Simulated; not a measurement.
# Neighbours in CsBr, shell by shell

CsBr, cubic, space group Pm3̄m (No. 221), a = 4.140 Å. This is the relaxed structure, by LDA.

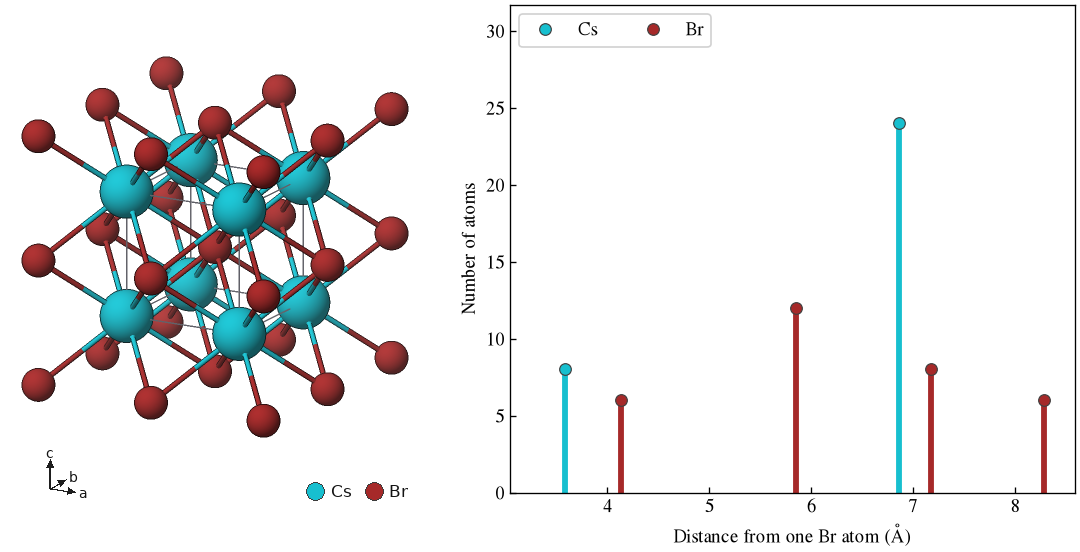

Counting outward from one Br, the atoms come in shells: 8 Cs at 3.59 Å, 6 Br at 4.14 Å, 12 Br at 5.85 Å and 24 Cs at 6.87 Å. These are the distances at which a pair distribution function of the crystal peaks. The nearest other Br atoms lie 4.14 Å away, 1.15 times as far as the first shell.

| distance (Å) | element | atoms |
| --- | --- | --- |
| 3.585 | Cs | 8 |
| 4.140 | Br | 6 |
| 5.855 | Br | 12 |
| 6.865 | Cs | 24 |
| 7.171 | Br | 8 |
| 8.280 | Br | 6 |

The run (cell relaxation, LDA, CsBr, 2 atoms, k-mesh 6×6×6, cutoff 420 eV) took 6 s on 1 thread of Arm Neoverse V1, shared host.
